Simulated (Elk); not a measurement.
# Does BaFeO3 carry moments in Elk?

Wanted: the moments of BaFeO3 and the energy gained by spin polarisation.

Program: Elk 11.2.3 (patched build). Level of theory: PBE with U = 5.40 eV, J = 0.90 eV on Fe d; all-electron APW+lo, Dirac cores, scalar-relativistic bands. Results are calculated unless marked as measured.

The database entry behind the starting cell differs from later determinations by our own check (an axis about 1.3 % long against later determinations), so it need not match the best structure at ambient conditions.

### 1. Set-up

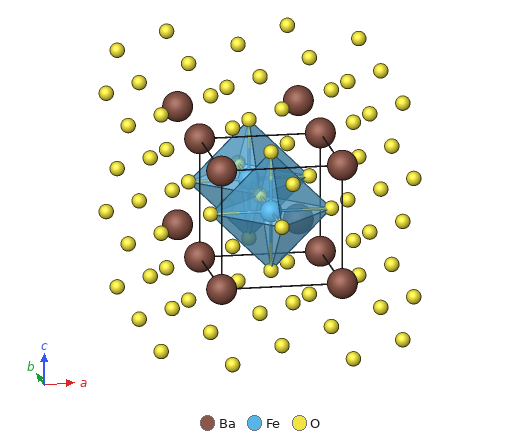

Start, viewed slightly off an axis; barium brown, iron blue, oxygen yellow. 1×2×1 cells are drawn. Some periodic images of atoms are drawn too.

### 2. Start 1: ferro +

Parallel moments need no larger cell; this start tests for a ferromagnetic state only. A Hubbard term is added for the open shell, at a value in common use.

Moments are seeded by fields in the spheres (the last three columns under atoms), set against the wanted direction and reduced each loop.

elk.in reads:

```
tasks
  0
  33
  73

xctype
  20

reducebf
  0.6

epsengy
  1e-05

maxscl
  100

rgkmax
  7.0

nempty
  12

swidth
  0.003

lmaxi
  3

spinpol
  .true.

sppath
  './'

avec
  7.59669902100 0.00000000000 0.00000000000
  0.00000000000 7.59669902100 0.00000000000
  0.00000000000 0.00000000000 7.59669902100

atoms
  3
  'Ba.in'
  1
  0.0000000000 0.0000000000 0.0000000000   0.000000 0.000000 0.000000
  'Fe.in'
  1
  0.5000000000 0.5000000000 0.5000000000   0.000000 0.000000 -0.300000
  'O.in'
  3
  0.5000000000 0.5000000000 0.0000000000   0.000000 0.000000 0.000000
  0.0000000000 0.5000000000 0.5000000000   0.000000 0.000000 0.000000
  0.5000000000 0.0000000000 0.5000000000   0.000000 0.000000 0.000000

ngridk
  6 6 6

dft+u
  1 1
  2 2 0.198446 0.033074

plot3d
  0 0 0
  1 0 0
  0 1 0
  0 0 1
  21 21 21
```

Launch:

```bash
$ OMP_NUM_THREADS=2 elk
```

Numbers of over 12 decimals in the logs are rounded to 6 here.

The program printed:

```text
Warning(gndstate): forces or DFT+U at lmaxo under 8 : 6
  [figures from our tests cut]: type lmaxo 8 and lmaxapw 10

--- INFO.OUT ---
┌─────────────────────────┐
│ Elk code version 11.2.3 │
└─────────────────────────┘

All units are atomic (Hartree, Bohr, etc.)

┌─────────────────────────────────────────────────┐
│ Ground-state run starting from atomic densities │
└─────────────────────────────────────────────────┘

Lattice vectors :
   7.596699021       0.000000000       0.000000000
   0.000000000       7.596699021       0.000000000
   0.000000000       0.000000000       7.596699021

Reciprocal lattice vectors :
  0.8270941484       0.000000000       0.000000000
   0.000000000      0.8270941484       0.000000000
   0.000000000       0.000000000      0.8270941484

Unit cell volume      :    438.4042548
Brillouin zone volume :   0.5658024774

Muffin-tin inner radius fraction :   0.1000000000E-01

Nuclei treated as point charges

Species : 1 (Ba)
 parameters loaded from : Ba.in
 name : barium
 nuclear charge    :   -56.00000000
 electronic charge :    56.00000000
 atomic mass :    250331.8071
 muffin-tin radius :    2.800000000
 number of radial points in muffin-tin :   1393
 inner part over the whole radius :   0.9950032293E-02
 number on inner part of muffin-tin    :    996
 approximate nuclear radius :   0.9171481901E-04
 number of mesh points to nuclear radius :    504
 atomic positions (lattice), magnetic fields (Cartesian) :
  1 :   0.00000000  0.00000000  0.00000000    0.00000000  0.00000000  0.00000000

Species : 2 (Fe)
 parameters loaded from : Fe.in
 name : iron
 nuclear charge    :   -26.00000000
 electronic charge :    26.00000000
 atomic mass :    101799.2075
 muffin-tin radius :    2.141914006
 number of radial points in muffin-tin :    993
 inner part over the whole radius :   0.9919286542E-02
 number on inner part of muffin-tin    :    698
 approximate nuclear radius :   0.7160107270E-04
 number of mesh points to nuclear radius :    334
 atomic positions (lattice), magnetic fields (Cartesian) :
  1 :   0.50000000  0.50000000  0.50000000    0.00000000  0.00000000 -0.30000000

Species : 3 (O)
 parameters loaded from : O.in
 name : oxygen
 nuclear charge    :   -8.000000000
 electronic charge :    8.000000000
 atomic mass :    29165.12205
 muffin-tin radius :    1.606435505
 number of radial points in muffin-tin :    593
 inner part over the whole radius :   0.9821042156E-02
 number on inner part of muffin-tin    :    406
 approximate nuclear radius :   0.5115538663E-04
 number of mesh points to nuclear radius :    174
 atomic positions (lattice), magnetic fields (Cartesian) :
  1 :   0.50000000  0.50000000  0.00000000    0.00000000  0.00000000  0.00000000
  2 :   0.00000000  0.50000000  0.50000000    0.00000000  0.00000000  0.00000000
  3 :   0.50000000  0.00000000  0.50000000    0.00000000  0.00000000  0.00000000

Total number of atoms per unit cell :    5
Total muffin-tin volume :    185.2095994
 ratio of muffin-tin to unit cell volume :   0.4224630518

Spin treatment :
 spin-polarised
 global magnetic field (Cartesian) :    0.000000000       0.000000000       0.000000000
 collinear magnetisation in z-direction

Number of Bravais lattice symmetries :   48
Number of crystal symmetries         :   48
Crystal has inversion symmetry
Real symmetric eigensolver will be used

k-point grid :      6     6     6
k-point offset :    0.000000000       0.000000000       0.000000000
k-point set is reduced with full crystal symmetry group
Total number of k-points :       20

Muffin-tin radius times maximum |G+k| :    7.000000000
 using average radius
Maximum |G+k| for APW functions       :    3.585617181
Maximum (1/2)|G+k|²                   :    6.428325284
Maximum |G| for potential and density :    12.00000000
Constant for pseudocharge density :    8
 order of it for each species :   15  15  15
 order of it for pair densities of each species (exact exchange by exxq0 0: 15) :   15  12   5
Radial integration step length :    1

G-vector grid sizes :     30    30    30
Number of G-vectors :    12893

Maximum angular momentum used for
 APW functions            :    8
 outer part of muffin-tin :    6
 inner part of muffin-tin :    3

Total nuclear charge    :   -106.0000000
Total core charge       :    52.00000000
Total valence charge    :    54.00000000
Total excess charge     :    0.000000000
Total electronic charge :    106.0000000

Effective Wigner radius, rₛ :   0.9957724243

Number of empty states         :     60
Total number of valence states :    176
Total number of core states    :     52

Third-order local-orbitals added for an l without core states : T
Total number of local-orbitals :     65

Exchange-correlation functional :     20     0     0
 Perdew-Burke-Ernzerhof, Phys. Rev. Lett. 77, 3865 (1996)
 gradient requirement :    1
 generalised gradient approximation (GGA)

DFT+U calculation
 fully localised limit (FLL)
 see Phys. Rev. B 52, R5467 (1995)
 species : 2 (Fe), l = 2, U =   0.19844600, J =   0.03307400

Smearing type :    3
 Fermi-Dirac
Smearing width :   0.3000000000E-02
Effective electronic temperature (K) :    947.3250744

Mixing type :    3
 Broyden mixing, J. Phys. A: Math. Gen. 17, L317 (1984)

Kohn-Sham potential initialised from atomic data

┌──────────────────────────────┐
│ Self-consistent loop started │
└──────────────────────────────┘

┌─────────────────┐
│ Loop number : 1 │
└─────────────────┘

Energies :
 Fermi                       :     0.142541
 sum of occupied eigenvalues :     -5867.5843050207
 electron kinetic            :      10197.286118540
 core electron kinetic       :      9748.5345756472
 Coulomb                     :     -19556.095677615
 Coulomb potential           :     -15703.211872753
 nuclear-nuclear             :     -1027.0915150280
 electron-nuclear            :     -21375.637081662
 Hartree                     :      2846.6329190746
 Madelung                    :     -11704.489741239
 xc potential                :     -361.47023246552
 xc effective B-field        :    -0.284030
 external B-field            :      0.000000
 exchange                    :     -274.71640771726
 correlation                 :     -5.050162
 DFT+U                       :     0.277130
 electron entropic           :    -0.71378597803002E-03
 total energy                :     -9638.2997127346
 (external B-field energy excluded from total)

Density of states at Fermi energy :    22.56501933
 (states/Hartree/unit cell)

Estimated indirect band gap :   0.7183082882E-02
 from k-point 16 to k-point 4
Estimated direct band gap   :   0.1134666373E-01
 at k-point 3

Charges :
 core                        :    52.00000000
[...]
atom 3                    :   0.5172850947E-01
 total in muffin-tins        :    3.759754330
 total moment                :    3.978252022

┌─────────────────┐
│ Loop number : 2 │
└─────────────────┘

Energies :
 Fermi                       :     0.130072
 sum of occupied eigenvalues :     -5867.7947275888
 electron kinetic            :      10194.293406838
 core electron kinetic       :      9746.5305601938
 Coulomb                     :     -19556.549857398
 Coulomb potential           :     -15703.086563431
 nuclear-nuclear             :     -1027.0915150280
 electron-nuclear            :     -21376.665303599
 Hartree                     :      2847.2069612288
 Madelung                    :     -11705.006575682
 xc potential                :     -358.70079015635
 xc effective B-field        :    -0.312391
 external B-field            :      0.000000
 exchange                    :     -274.77612906390
 correlation                 :     -5.048398
 DFT+U                       :     0.286223
 electron entropic           :    -0.53766637971178E-03
 total energy                :     -9641.7952921667
 (external B-field energy excluded from total)

Density of states at Fermi energy :    17.10178446
 (states/Hartree/unit cell)

Estimated indirect band gap :   0.7443886726E-02
 from k-point 16 to k-point 4
Estimated direct band gap   :   0.2983802393E-01
 at k-point 12

Charges :
 core                        :    52.00000000
 valence                     :    54.00000000
 interstitial                :    6.598052409
 muffin-tins (core leakage)
  species : 1 (Ba)
   atom 1                    :    53.61884538     (  0.5188756248E-05)
  species : 2 (Fe)
   atom 1                    :    22.86449842     ( -0.2192823221E-06)
  species : 3 (O)
   atom 1                    :    7.639534599     ( -0.1718989413E-06)
   atom 2                    :    7.639534599     ( -0.1718989413E-06)
   atom 3                    :    7.639534599     ( -0.1718989413E-06)
 total in muffin-tins        :    99.40194759
 total calculated charge     :    105.9995483
 total charge                :    106.0000000
 error                       :   0.4517259141E-03

Moments :
 interstitial                :   0.1844187168
 muffin-tins
  species : 1 (Ba)
   atom 1                    :   0.3793249281E-02
  species : 2 (Fe)
   atom 1                    :    3.770678941
  species : 3 (O)
   atom 1                    :   0.1368201991E-01
   atom 2                    :   0.1368201991E-01
   atom 3                    :   0.1368201991E-01
 total in muffin-tins        :    3.815518250
 total moment                :    3.999936966

RMS change in Kohn-Sham potential (target) :    2.709139190     (  0.1000000000E-05)
Absolute change in total energy (target)   :    3.495579432     (  0.1000000000E-04)

[... loops 3 to 24 left out ...]

┌──────────────────┐
│ Loop number : 25 │
└──────────────────┘

Energies :
 Fermi                       :     0.235820
 sum of occupied eigenvalues :     -5854.0020232025
 electron kinetic            :      10203.368380370
 core electron kinetic       :      9748.0222159564
 Coulomb                     :     -19561.735310606
 Coulomb potential           :     -15692.683661465
 nuclear-nuclear             :     -1027.0915150280
 electron-nuclear            :     -21397.085539042
 Hartree                     :      2862.4417434638
 Madelung                    :     -11715.393479873
 xc potential                :     -364.35935524160
 xc effective B-field        :    -0.327388
 external B-field            :      0.000000
 exchange                    :     -274.88694088038
 correlation                 :     -5.072197
 DFT+U                       :     0.371443
 electron entropic           :    -0.17099704689872E-02
 total energy                :     -9637.9563351300
 (external B-field energy excluded from total)

Density of states at Fermi energy :    57.19673465
 (states/Hartree/unit cell)

Estimated indirect band gap :   0.2305467815E-02
 from k-point 7 to k-point 6
Estimated direct band gap   :   0.8558120086E-02
 at k-point 10

Charges :
 core                        :    52.00000000
 valence                     :    54.00000000
 interstitial                :    6.833621458
 muffin-tins (core leakage)
  species : 1 (Ba)
   atom 1                    :    53.77081773     (  0.5081745030E-05)
  species : 2 (Fe)
   atom 1                    :    24.05470573     ( -0.2192835389E-06)
  species : 3 (O)
   atom 1                    :    7.113618358     ( -0.1693336307E-06)
   atom 2                    :    7.113618358     ( -0.1693336307E-06)
   atom 3                    :    7.113618358     ( -0.1693336307E-06)
 total in muffin-tins        :    99.16637854
 total calculated charge     :    105.9997032
 total charge                :    106.0000000
 error                       :   0.2968055582E-03

Moments :
 interstitial                :   0.1188730280
 muffin-tins
  species : 1 (Ba)
   atom 1                    :   0.6895961321E-02
  species : 2 (Fe)
   atom 1                    :    3.904007524
  species : 3 (O)
   atom 1                    :   0.6547204593E-01
   atom 2                    :   0.6547204593E-01
   atom 3                    :   0.6547204593E-01
 total in muffin-tins        :    4.107319624
 total moment                :    4.226192652

RMS change in Kohn-Sham potential (target) :   0.4037546399E-06 (  0.1000000000E-05)
Absolute change in total energy (target)   :   0.6373971701E-05 (  0.1000000000E-04)

Convergence targets achieved

┌──────────────────┐
│ Loop number : 26 │
└──────────────────┘

Energies :
 Fermi                       :     0.235820
 sum of occupied eigenvalues :     -5854.0020163858
 electron kinetic            :      10203.368373825
 core electron kinetic       :      9748.0222180475
 Coulomb                     :     -19561.735299259
 Coulomb potential           :     -15692.683670080
 nuclear-nuclear             :     -1027.0915150280
 electron-nuclear            :     -21397.085507658
 Hartree                     :      2862.4417234269
 Madelung                    :     -11715.393464219
 xc potential                :     -364.35933271346
 xc effective B-field        :    -0.327389
 external B-field            :      0.000000
 exchange                    :     -274.88694015517
 correlation                 :     -5.072197
 DFT+U                       :     0.371443
 electron entropic           :    -0.17099678615206E-02
 total energy                :     -9637.9563296516
 (external B-field energy excluded from total)

Density of states at Fermi energy :    57.19668650
 (states/Hartree/unit cell)

Estimated indirect band gap :   0.2305375356E-02
 from k-point 7 to k-point 6
Estimated direct band gap   :   0.8558503932E-02
 at k-point 10

Charges :
 core                        :    52.00000000
 valence                     :    54.00000000
 interstitial                :    6.833621582
 muffin-tins (core leakage)
  species : 1 (Ba)
   atom 1                    :    53.77081778     (  0.5081746139E-05)
  species : 2 (Fe)
   atom 1                    :    24.05470445     ( -0.2192835424E-06)
  species : 3 (O)
   atom 1                    :    7.113618727     ( -0.1693329903E-06)
   atom 2                    :    7.113618727     ( -0.1693329903E-06)
   atom 3                    :    7.113618727     ( -0.1693329903E-06)
 total in muffin-tins        :    99.16637842
 total calculated charge     :    105.9997032
 total charge                :    106.0000000
 error                       :   0.2968056272E-03

Moments :
 interstitial                :   0.1188724310
 muffin-tins
  species : 1 (Ba)
   atom 1                    :   0.6895703425E-02
  species : 2 (Fe)
   atom 1                    :    3.904007817
  species : 3 (O)
   atom 1                    :   0.6547409317E-01
   atom 2                    :   0.6547409317E-01
   atom 3                    :   0.6547409317E-01
 total in muffin-tins        :    4.107325800
 total moment                :    4.226198231

┌──────────────────────────────┐
│ Self-consistent loop stopped │
└──────────────────────────────┘

Warning : forces or DFT+U at lmaxo under 8 : 6

Wrote STATE.OUT
```

The job ended after 6.7 min (2 threads of Arm Neoverse V2, shared host; peak memory 0.3 GiB; 13 min of CPU time).

Spin moment in the muffin-tin sphere by atom:

```tsv
atom	spin moment in the muffin-tin sphere (μB)
Ba1	0.01
Fe2	3.90
O3	0.07
O4	0.07
O5	0.07
```

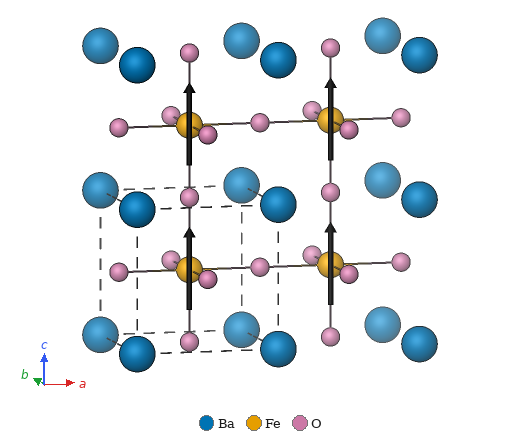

Spin moment in the muffin-tin sphere as arrows, the longest 3.90 μB. Up and down stand for the sign. Arrows give size and sign along the axis of quantisation, drawn up and down the page. 2×1×2 cells are drawn. Some periodic images of atoms are drawn too.

This step gave:

- density of states at the Fermi level: 2.102 states/eV/cell
- moment between the spheres: 0.1189 μB
- magnetization: 4.226 μB
- final state: ferromagnetic

After 26 cycles the largest moment stands at 3.90 μB.

(Continued in part 2 of 3.)

[Logs and program files are shortened in this print: banners, set-up blocks, solver, clock and traceback lines can be left out without a mark of their own.]

[Logs are printed without paths, hosts, clocks, repeated set-up lines and the standing remarks that a program may print on its own settings, such as how far it seeks lower states.]

[Hosts, paths, dates, database ids (printed as entryN), source tags and the programs' standing remarks are cut or masked in the printed files.]

[Where a cell is said to come from a database of computed structures, the database is the Materials Project.]
